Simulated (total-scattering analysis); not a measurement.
# Neighbours in disordered CdS

600 atoms of disordered CdS at 1200 K were simulated by classical molecular dynamics, Stillinger-Weber II-VI potential (Zhou et al., Phys. Rev. B 88, 085309 (2013)). The density is 4.28 g/cm³. All curves are averages over 8.0 ps. How it was made: 600 atoms placed at random at 5.1 g/cm³, melted at 2600 K for 8 ps, cooled at 50 K/ps.

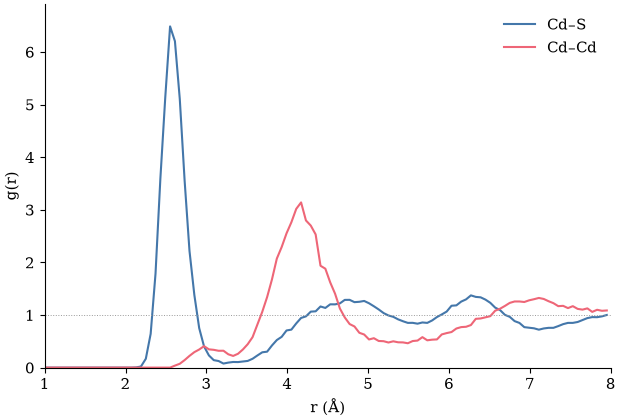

The Cd–S curve has its first peak at 2.57 Å and its first minimum at 3.28 Å. Counting up to there gives 3.49 S atoms around each Cd. At larger r the curves settle towards 1, since the order is only local. S–S is left out. Cd–Cd pairs mostly aren't bonded: their first peak is the distance between second neighbours. Where g is still large at the end of a shell, the count depends much on where that end is set.

| pair a–b | first peak (Å) | end of the first shell (Å) | g there | b around a | a around b |
| --- | --- | --- | --- | --- | --- |
| Cd–S | 2.57 | 3.28 | 0.10 | 3.49 | 3.49 |
| Cd–Cd | 4.17 | 5.46 | 0.48 | 11.88 | 11.88 |

Measured cost: 1.8 min on 1 thread of Arm Neoverse V2, shared host (LAMMPS, dynamics of 91776 steps in all, CdS, 600 atoms).
